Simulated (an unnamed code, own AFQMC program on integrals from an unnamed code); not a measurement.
**CuN (singlet): AFQMC on the coupled-cluster ladder, def2-SVP**

How near does AFQMC come to the top of the ladder for CuN (singlet)?

The runs use the unnamed code, Gaussian basis, and an in-house AFQMC program on its integrals; all values are calculated; def2-SVP, frozen cores.

The runs, in order: PBE (unrestricted); r2SCAN (unrestricted); PBE0 (unrestricted); B3LYP (unrestricted); wB97M-V (unrestricted); B2PLYP (unrestricted); CCSD(T) on RHF; CCSDT(Q) on RHF; CCSD(T) on RHF; CCSD(T) on RHF; PBE (unrestricted); r2SCAN (unrestricted); PBE0 (unrestricted); B3LYP (unrestricted); wB97M-V (unrestricted); B2PLYP (unrestricted); Phaseless AFQMC, single-determinant trial on RHF; Free-projection AFQMC, CISD trial on RHF; Free-projection AFQMC, first-order trial on RHF; UHF; CCSD(T) on UHF; CCSDT(Q) on UHF; Phaseless AFQMC, single-determinant trial on UHF.

7 further runs of the same task are left out: 7 that didn't finish.

### Step 1. The system

The geometry is a PBE0/def2-TZVP stationary point (not a proven minimum).

2 atoms, charge 0, spin multiplicity 1.

Atoms are counted from 1 here; the program's logs count them from 0.

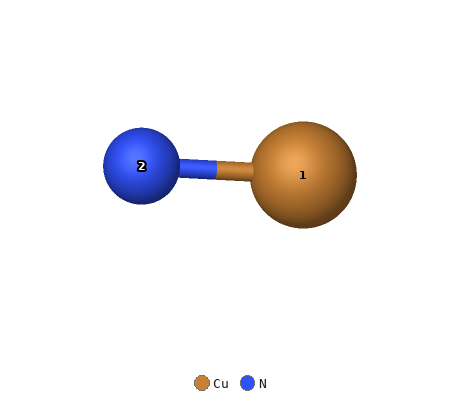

The geometry (copper orange, nitrogen blue); atoms are numbered from 1 in the order of the file.

Geometry (Å):

```mol
CuN
  3D, bonds by distance, orders not assigned

  2  1  0  0  0  0  0  0  0  0999 V2000
    0.0000    0.0000    0.0000 Cu  0  0
    0.0000    0.0000    1.7386 N   0  0
  1  2  8  0
M  END
```

### Step 2. PBE (unrestricted)

Input file in.yaml:

```yaml
crystal:
  periodic: [false, false, false]
  atoms:
    - {symbol: Cu, position_ang: [0.000000, 0.000000, 0.000000]}
    - {symbol: N, position_ang: [0.000000, 0.000000, 1.738600]}
basis:
  gaussian: {orbitals: def2-SVP}
magnetization: {spin_polarized: true, initial_magnetization: 0}
hamiltonian: {xc: {name: PBE}}
output: {orbitals: {seedname: orbitals}}
```

Started as:

```bash
$ dft run in.yaml --threads 1 --pin off --events-out ev --progress --plain --max-ram 1843MiB
```

The program printed (excerpt; [...] marks lines left out):

```text
Functional definition: PBE
  name "PBE"
  cite "Perdew, Burke & Ernzerhof, Phys. Rev. Lett. 77, 3865 (1996) doi:10.1103/PhysRevLett.77.3865"
  parent pbe
[...]
556 factors; their error is unknown
[...]
mean field -46110.32308704 eV, -1694.5231187493 hartree, gradient 1.4e-5 eV, S^2 1.002563; 17 other end points of the search recorded, 0 dependent functions left out
reference -46110.32315244 eV, -1694.5231211527 hartree; 18, 18 occupied and 27, 27 virtual orbitals, 556 factors
Total energy: -46110.32315244 eV, -1694.5231211527 hartree
```

Wall time 11 s (1 thread of Intel Xeon Platinum 8375C at 2.90GHz (Ice Lake), shared host).

From the report: ⟨S²⟩ of the determinant 1.003 (pure singlet: 0.00). The determinant is far from a pure spin state, so its energy mixes those of several spin states (harmless only where they are near-degenerate, as at dissociation).

### Step 3. r2SCAN (unrestricted)

Changes to in.yaml since step 2:

```diff
@@ -8,3 +8,2 @@
 magnetization: {spin_polarized: true, initial_magnetization: 0}
-hamiltonian: {xc: {name: PBE}}
-output: {orbitals: {seedname: orbitals}}
+hamiltonian: {xc: {name: r2SCAN}}
```

Same command.

The program printed (excerpt; [...] marks lines left out):

```text
Functional definition: r2SCAN
  name "r2SCAN"
  cite "Furness, Kaplan, Ning, Perdew & Sun, J. Phys. Chem. Lett. 11, 8208 (2020) doi:10.1021/acs.jpclett.0c02405"
  cite "Furness, Kaplan, Ning, Perdew & Sun, J. Phys. Chem. Lett. 11, 9248 (2020) doi:10.1021/acs.jpclett.0c03077"
  parent r2scan
[...]
556 factors; their error is unknown
[...]
mean field -46117.54878874 eV, -1694.7886583891 hartree, gradient 1.6e-5 eV, S^2 1.005862; 7 other end points of the search recorded, 0 dependent functions left out
reference -46117.54882083 eV, -1694.7886595683 hartree; 18, 18 occupied and 27, 27 virtual orbitals, 556 factors
Total energy: -46117.54882083 eV, -1694.7886595683 hartree
```

Wall time 13 s (1 thread of Intel Xeon Platinum 8375C at 2.90GHz (Ice Lake), shared host).

From the report: ⟨S²⟩ of the determinant 1.006 (pure singlet: 0.00). The determinant is far from a pure spin state, so its energy mixes those of several spin states (harmless only where they are near-degenerate, as at dissociation).

### Step 4. PBE0 (unrestricted)

Changes to in.yaml since step 3:

```diff
@@ -8,2 +8,3 @@
 magnetization: {spin_polarized: true, initial_magnetization: 0}
-hamiltonian: {xc: {name: r2SCAN}}
+hamiltonian: {xc: {name: PBE0}}
+output: {orbitals: {seedname: orbitals}}
```

The command is unchanged.

The program printed (excerpt; [...] marks lines left out):

```text
Functional definition: PBE0
  name "PBE0"
  cite "Adamo & Barone, J. Chem. Phys. 110, 6158 (1999) doi:10.1063/1.478522"
  cite "Perdew, Burke & Ernzerhof, Phys. Rev. Lett. 77, 3865 (1996) doi:10.1103/PhysRevLett.77.3865"
  parent pbe
[...]
486 factors; integrals over basis functions are off by at most 9.2e-4 eV
[...]
mean field -46110.08805047 eV, -1694.5144813147 hartree, gradient 6.9e-6 eV, S^2 1.004537; 6 other end points of the search recorded, 0 dependent functions left out
reference -46110.08809797 eV, -1694.5144830603 hartree; 18, 18 occupied and 27, 27 virtual orbitals, 486 factors
Total energy: -46110.08809797 eV, -1694.5144830603 hartree
```

Wall time 3.4 s (1 thread of Intel Xeon Platinum 8375C at 2.90GHz (Ice Lake), shared host).

From the report: ⟨S²⟩ of the determinant 1.005 (pure singlet: 0.00). The determinant is far from a pure spin state, so its energy mixes those of several spin states (harmless only where they are near-degenerate, as at dissociation).

### Step 5. B3LYP (unrestricted)

Changes to in.yaml since step 4:

```diff
@@ -8,3 +8,2 @@
 magnetization: {spin_polarized: true, initial_magnetization: 0}
-hamiltonian: {xc: {name: PBE0}}
-output: {orbitals: {seedname: orbitals}}
+hamiltonian: {xc: {name: B3LYP}}
```

Launched as before.

The program printed (excerpt; [...] marks lines left out):

```text
Functional definition: B3LYP
  name "B3LYP"
  cite "Stephens, Devlin, Chabalowski & Frisch, J. Phys. Chem. 98, 11623 (1994) doi:10.1021/j100096a001"
  cite "Becke, Phys. Rev. A 38, 3098 (1988) doi:10.1103/PhysRevA.38.3098"
  cite "Lee, Yang & Parr, Phys. Rev. B 37, 785 (1988) doi:10.1103/PhysRevB.37.785"
  cite "Vosko, Wilk & Nusair, Can. J. Phys. 58, 1200 (1980) doi:10.1139/p80-159"
[...]
486 factors; integrals over basis functions are off by at most 9.2e-4 eV
[...]
mean field -46119.85609942 eV, -1694.8734504923 hartree, gradient 1.6e-5 eV, S^2 1.003865; 7 other end points of the search recorded, 0 dependent functions left out
reference -46119.85632757 eV, -1694.8734588767 hartree; 18, 18 occupied and 27, 27 virtual orbitals, 486 factors
Total energy: -46119.85632757 eV, -1694.8734588767 hartree
```

Wall time 5.5 s (1 thread of Intel Xeon Platinum 8375C at 2.90GHz (Ice Lake), shared host).

From the report: ⟨S²⟩ of the determinant 1.004 (pure singlet: 0.00). The determinant is far from a pure spin state, so its energy mixes those of several spin states (harmless only where they are near-degenerate, as at dissociation).

### Step 6. wB97M-V (unrestricted)

Changes to in.yaml since step 5:

```diff
@@ -8,2 +8,3 @@
 magnetization: {spin_polarized: true, initial_magnetization: 0}
-hamiltonian: {xc: {name: B3LYP}}
+hamiltonian: {xc: {name: wB97M-V}}
+output: {orbitals: {seedname: orbitals}}
```

The command is unchanged.

The program printed (excerpt; [...] marks lines left out):

```text
Functional definition: wB97M-V
  name "wB97M-V"
  cite "Mardirossian & Head-Gordon, J. Chem. Phys. 144, 214110 (2016) doi:10.1063/1.4952647"
  cite "Becke, J. Chem. Phys. 107, 8554 (1997) doi:10.1063/1.475007"
  cite "Vydrov & Van Voorhis, J. Chem. Phys. 133, 244103 (2010) doi:10.1063/1.3521275"
  # Of w^i u^j: cxij and so on, Table III.
[...]
  gx(w, u) = 1 - cx + cx01*u + cx10*w
[...]
486 factors; integrals over basis functions are off by at most 9.2e-4 eV
83 factors; integrals over basis functions are off by at most 1.3e-4 eV
[...]
mean field -46115.27116712 eV, -1694.7049573382 hartree, gradient 1.6e-5 eV, S^2 1.003461; 5 other end points of the search recorded, 0 dependent functions left out
reference -46115.27124146 eV, -1694.7049600701 hartree; 18, 18 occupied and 27, 27 virtual orbitals, 486 factors
Total energy: -46115.27124146 eV, -1694.7049600701 hartree
```

It took 14 s on 1 thread of Intel Xeon Platinum 8375C at 2.90GHz (Ice Lake), shared host.

From the report: ⟨S²⟩ of the determinant 1.003 (pure singlet: 0.00). The determinant is far from a pure spin state, so its energy mixes those of several spin states (harmless only where they are near-degenerate, as at dissociation).

### Step 7. B2PLYP (unrestricted)

Changes to in.yaml since step 6:

```diff
@@ -8,3 +8,3 @@
 magnetization: {spin_polarized: true, initial_magnetization: 0}
-hamiltonian: {xc: {name: wB97M-V}}
-output: {orbitals: {seedname: orbitals}}
+hamiltonian: {xc: {name: B2PLYP}}
+correlation: {electrons: outside_noble_gas}
```

Launched as before.

The program printed (excerpt; [...] marks lines left out):

```text
Functional definition: B2PLYP
  name "B2PLYP"
  cite "Grimme, J. Chem. Phys. 124, 034108 (2006) doi:10.1063/1.2148954"
  cite "Becke, Phys. Rev. A 38, 3098 (1988) doi:10.1103/PhysRevA.38.3098"
  cite "Lee, Yang & Parr, Phys. Rev. B 37, 785 (1988) doi:10.1103/PhysRevB.37.785"
[...]
486 factors; integrals over basis functions are off by at most 9.2e-4 eV
[...]
mean field -46103.91124213 eV, -1694.2874877947 hartree, gradient 3.9e-6 eV, S^2 1.005634; 8 other end points of the search recorded, 0 dependent functions left out
10 core orbitals not correlated: weight in the atoms' cores, before any rotation towards them, 1.000 or more for the frozen orbitals, at most 0.000 for the correlated occupied ones
reference -46103.91137238 eV, -1694.2874925814 hartree; 8, 8 occupied and 27, 27 virtual orbitals, 486 factors
second order -14.52154950 eV of doubles, -0.00000000 eV of singles
Total energy: -46107.83219074 eV, -1694.4315799987 hartree
```

Wall time 5.5 s (1 thread of Intel Xeon Platinum 8375C at 2.90GHz (Ice Lake), shared host).

From the report: ⟨S²⟩ of the determinant 1.006 (pure singlet: 0.00). The determinant is far from a pure spin state, so its energy mixes those of several spin states (harmless only where they are near-degenerate, as at dissociation).

### Step 8. CCSD(T) on RHF

Input file in.yaml:

```yaml
crystal:
  periodic: [false, false, false]
  atoms:
    - {symbol: Cu, position_ang: [0.000000, 0.000000, 0.000000]}
    - {symbol: N, position_ang: [0.000000, 0.000000, 1.738600]}
basis:
  gaussian: {orbitals: def2-SVP}
magnetization: {spin_polarized: false}
correlation: {method: ccsd_t, electrons: outside_noble_gas, hamiltonian_folder: ham}
```

Launched as before.

The program printed (excerpt; [...] marks lines left out):

```text
Functional definition: HF
  name "HF"
  cite "Fock, Z. Phys. 61, 126 (1930) doi:10.1007/BF01340294"
  parent pbe
[...]
486 factors; integrals over basis functions are off by at most 9.2e-4 eV
[...]
mean field -46066.04430281 eV, -1692.8959034421 hartree, gradient 2.0e-6 eV, S^2 0.000000; 4 other end points of the search recorded, 0 dependent functions left out; unrestricted orbitals would lower it
[...]
second order -11.81417827 eV of doubles, -0.00000000 eV of singles
cycle   1  -11.53137508 eV  change   -1.8e-2 eV  update   1.1e-2
[...]
cycle  17  -11.56492414 eV  change   -8.1e-6 eV  update   3.7e-6
perturbative correction -0.71013571 eV, -0.0260970061 hartree
WARN: the results are in doubt because among natural orbitals full CI differs from the method by -0.082 eV
Total energy: -46078.31936266 eV, -1693.3470035713 hartree
In doubt: among natural orbitals full CI differs from the method by -0.082 eV
```

Wall time 8 s (1 thread of Intel Xeon Platinum 8375C at 2.90GHz (Ice Lake), shared host).

From the report: correlation -12.2751 eV; T1 0.063; largest double amplitude 0.16. Mind the lines of doubt at the end of the log.

This run also writes the integrals to the folder ham.

### Step 9. CCSDT(Q) on RHF

Changes to in.yaml since step 8:

```diff
@@ -8,2 +8,2 @@
 magnetization: {spin_polarized: false}
-correlation: {method: ccsd_t, electrons: outside_noble_gas, hamiltonian_folder: ham}
+correlation: {method: ccsdt_q, electrons: outside_noble_gas}
```

The command is unchanged.

The program printed (excerpt; [...] marks lines left out):

```text
Functional definition: HF
  name "HF"
  cite "Fock, Z. Phys. 61, 126 (1930) doi:10.1007/BF01340294"
  parent pbe
[...]
829 factors; integrals over basis functions are off by at most 2.0e-7 eV
[...]
mean field -46066.04463847 eV, -1692.8959157774 hartree, gradient 4.6e-6 eV, S^2 0.000000; 4 other end points of the search recorded, 0 dependent functions left out; unrestricted orbitals would lower it
[...]
reference -46066.04463847 eV, -1692.8959157774 hartree; 8, 8 occupied and 27, 27 virtual orbitals, 829 factors
second order -11.81419486 eV of doubles, -0.00000000 eV of singles
cycle   1  -10.49162854 eV  change     1.3e0 eV  update   2.0e-1
[...]
cycle  54  -12.46638301 eV  change    3.6e-7 eV  update   3.5e-7
perturbative correction -0.12788703 eV, -0.0046997616 hartree
WARN: these amplitudes may be one of several solutions (largest doubles amplitude 0.56, level shift 0.00 eV)
Total energy: -46078.63890851 eV, -1693.3587466646 hartree
```

It took 24 s on 1 thread of Intel Xeon Platinum 8375C at 2.90GHz (Ice Lake), shared host.

From the report: correlation -12.5943 eV; T1 0.075; largest double amplitude 0.56. The report flags that the cluster equations may have other roots.

### Step 10. CCSD(T) on RHF

Changes to in.yaml since step 9:

```diff
@@ -6,4 +6,4 @@
 basis:
-  gaussian: {orbitals: def2-SVP}
+  gaussian: {orbitals: def2-TZVPP}
 magnetization: {spin_polarized: false}
-correlation: {method: ccsdt_q, electrons: outside_noble_gas}
+correlation: {method: ccsd_t, electrons: outside_noble_gas}
```

The command is unchanged.

The program printed (excerpt; [...] marks lines left out):

```text
Functional definition: HF
  name "HF"
  cite "Fock, Z. Phys. 61, 126 (1930) doi:10.1007/BF01340294"
  parent pbe
[...]
655 factors; integrals over basis functions are off by at most 6.6e-4 eV
[...]
mean field -46074.39738406 eV, -1693.2028735160 hartree, gradient 1.7e-6 eV, S^2 0.000000; 6 other end points of the search recorded, 0 dependent functions left out; unrestricted orbitals would lower it
[...]
reference -46074.39738406 eV, -1693.2028735160 hartree; 8, 8 occupied and 77, 77 virtual orbitals, 655 factors
second order -18.40358146 eV of doubles, -0.00000000 eV of singles
cycle   1  -16.97232631 eV  change    -1.5e0 eV  update   5.3e-2
[...]
cycle  19  -17.09634240 eV  change   -8.9e-6 eV  update   3.8e-6
perturbative correction -0.97855965 eV, -0.0359614040 hartree
Total energy: -46092.47228611 eV, -1693.8671139147 hartree
```

Wall time 10 s (1 thread of Intel Xeon Platinum 8375C at 2.90GHz (Ice Lake), shared host); peak memory 0.25 GiB.

From the report: correlation -18.0749 eV; T1 0.058; largest double amplitude 0.11.

### Step 11. CCSD(T) on RHF

Changes to in.yaml since step 10:

```diff
@@ -6,3 +6,3 @@
 basis:
-  gaussian: {orbitals: def2-TZVPP}
+  gaussian: {orbitals: "def2-QZVPP.json"}
 magnetization: {spin_polarized: false}
```

The command is unchanged.

The program printed (excerpt; [...] marks lines left out):

```text
Functional definition: HF
  name "HF"
  cite "Fock, Z. Phys. 61, 126 (1930) doi:10.1007/BF01340294"
  parent pbe
[...]
1051 factors; integrals over basis functions are off by at most 1.5e-3 eV
[...]
mean field -46075.60065902 eV, -1693.2470930553 hartree, gradient 1.6e-6 eV, S^2 0.000000; 6 other end points of the search recorded, 0 dependent functions left out; unrestricted orbitals would lower it
[...]
reference -46075.60065902 eV, -1693.2470930553 hartree; 8, 8 occupied and 139, 139 virtual orbitals, 1051 factors
second order -19.57995225 eV of doubles, -0.00000000 eV of singles
cycle   1  -17.95897028 eV  change    -1.4e0 eV  update   5.4e-2
[...]
cycle  19  -18.09310782 eV  change   -2.6e-6 eV  update   4.1e-6
perturbative correction -1.12613231 eV, -0.0413845989 hartree
Total energy: -46094.81989915 eV, -1693.9533871028 hartree
```

Wall time 33 s (1 thread of Intel Xeon Platinum 8375C at 2.90GHz (Ice Lake), shared host); peak memory 0.72 GiB.

From the report: correlation -19.2192 eV; T1 0.059; largest double amplitude 0.07.

### Step 12. PBE (unrestricted)

Input file in.yaml:

```yaml
crystal:
  periodic: [false, false, false]
  atoms:
    - {symbol: Cu, position_ang: [0.000000, 0.000000, 0.000000]}
    - {symbol: N, position_ang: [0.000000, 0.000000, 1.738600]}
basis:
  gaussian: {orbitals: def2-TZVP}
magnetization: {spin_polarized: true, initial_magnetization: 0}
hamiltonian: {xc: {name: PBE}}
output: {orbitals: {seedname: orbitals}}
```

The command is unchanged.

The program printed (excerpt; [...] marks lines left out):

```text
Functional definition: PBE
  name "PBE"
  cite "Perdew, Burke & Ernzerhof, Phys. Rev. Lett. 77, 3865 (1996) doi:10.1103/PhysRevLett.77.3865"
  parent pbe
[...]
608 factors; their error is unknown
[...]
mean field -46119.15004502 eV, -1694.8475034720 hartree, gradient 1.1e-5 eV, S^2 1.003800; 20 other end points of the search recorded, 0 dependent functions left out
reference -46119.15008178 eV, -1694.8475048227 hartree; 18, 18 occupied and 58, 58 virtual orbitals, 608 factors
Total energy: -46119.15008178 eV, -1694.8475048227 hartree
```

It took 16 s on 1 thread of Intel Xeon Platinum 8375C at 2.90GHz (Ice Lake), shared host.

From the report: ⟨S²⟩ of the determinant 1.004 (pure singlet: 0.00). The determinant is far from a pure spin state, so its energy mixes those of several spin states (harmless only where they are near-degenerate, as at dissociation).

### Step 13. r2SCAN (unrestricted)

Changes to in.yaml since step 12:

```diff
@@ -8,3 +8,2 @@
 magnetization: {spin_polarized: true, initial_magnetization: 0}
-hamiltonian: {xc: {name: PBE}}
-output: {orbitals: {seedname: orbitals}}
+hamiltonian: {xc: {name: r2SCAN}}
```

The command is unchanged.

The program printed (excerpt; [...] marks lines left out):

```text
Functional definition: r2SCAN
  name "r2SCAN"
  cite "Furness, Kaplan, Ning, Perdew & Sun, J. Phys. Chem. Lett. 11, 8208 (2020) doi:10.1021/acs.jpclett.0c02405"
  cite "Furness, Kaplan, Ning, Perdew & Sun, J. Phys. Chem. Lett. 11, 9248 (2020) doi:10.1021/acs.jpclett.0c03077"
  parent r2scan
[...]
608 factors; their error is unknown
[...]
mean field -46126.21812995 eV, -1695.1072508020 hartree, gradient 1.9e-5 eV, S^2 1.008469; 7 other end points of the search recorded, 0 dependent functions left out
reference -46126.21814467 eV, -1695.1072513431 hartree; 18, 18 occupied and 58, 58 virtual orbitals, 608 factors
Total energy: -46126.21814467 eV, -1695.1072513431 hartree
```

Run time: 19 s. Hardware: 1 thread of Intel Xeon Platinum 8375C at 2.90GHz (Ice Lake), shared host.

From the report: ⟨S²⟩ of the determinant 1.008 (pure singlet: 0.00). The determinant is far from a pure spin state, so its energy mixes those of several spin states (harmless only where they are near-degenerate, as at dissociation).

### Step 14. PBE0 (unrestricted)

Changes to in.yaml since step 13:

```diff
@@ -8,2 +8,3 @@
 magnetization: {spin_polarized: true, initial_magnetization: 0}
-hamiltonian: {xc: {name: r2SCAN}}
+hamiltonian: {xc: {name: PBE0}}
+output: {orbitals: {seedname: orbitals}}
```

Launched as before.

The program printed (excerpt; [...] marks lines left out):

```text
Functional definition: PBE0
  name "PBE0"
  cite "Adamo & Barone, J. Chem. Phys. 110, 6158 (1999) doi:10.1063/1.478522"
  cite "Perdew, Burke & Ernzerhof, Phys. Rev. Lett. 77, 3865 (1996) doi:10.1103/PhysRevLett.77.3865"
  parent pbe
[...]
697 factors; their error is unknown
[...]
mean field -46118.66733497 eV, -1694.8297642048 hartree, gradient 1.8e-5 eV, S^2 1.006440; 6 other end points of the search recorded, 0 dependent functions left out
reference -46118.66736231 eV, -1694.8297652096 hartree; 18, 18 occupied and 58, 58 virtual orbitals, 697 factors
Total energy: -46118.66736231 eV, -1694.8297652096 hartree
```

It took 5.5 s on 1 thread of Intel Xeon Platinum 8375C at 2.90GHz (Ice Lake), shared host.

From the report: ⟨S²⟩ of the determinant 1.006 (pure singlet: 0.00). The determinant is far from a pure spin state, so its energy mixes those of several spin states (harmless only where they are near-degenerate, as at dissociation).

### Step 15. B3LYP (unrestricted)

Changes to in.yaml since step 14:

```diff
@@ -8,3 +8,2 @@
 magnetization: {spin_polarized: true, initial_magnetization: 0}
-hamiltonian: {xc: {name: PBE0}}
-output: {orbitals: {seedname: orbitals}}
+hamiltonian: {xc: {name: B3LYP}}
```

Same command.

The program printed (excerpt; [...] marks lines left out):

```text
Functional definition: B3LYP
  name "B3LYP"
  cite "Stephens, Devlin, Chabalowski & Frisch, J. Phys. Chem. 98, 11623 (1994) doi:10.1021/j100096a001"
  cite "Becke, Phys. Rev. A 38, 3098 (1988) doi:10.1103/PhysRevA.38.3098"
  cite "Lee, Yang & Parr, Phys. Rev. B 37, 785 (1988) doi:10.1103/PhysRevB.37.785"
  cite "Vosko, Wilk & Nusair, Can. J. Phys. 58, 1200 (1980) doi:10.1139/p80-159"
[...]
697 factors; their error is unknown
[...]
mean field -46128.55820940 eV, -1695.1932471357 hartree, gradient 1.2e-5 eV, S^2 1.005229; 7 other end points of the search recorded, 0 dependent functions left out
reference -46128.55839806 eV, -1695.1932540686 hartree; 18, 18 occupied and 58, 58 virtual orbitals, 697 factors
Total energy: -46128.55839806 eV, -1695.1932540686 hartree
```

Wall time 8.5 s (1 thread of Intel Xeon Platinum 8375C at 2.90GHz (Ice Lake), shared host).

From the report: ⟨S²⟩ of the determinant 1.005 (pure singlet: 0.00). The determinant is far from a pure spin state, so its energy mixes those of several spin states (harmless only where they are near-degenerate, as at dissociation).

(Part 1 of 2 ends here.)
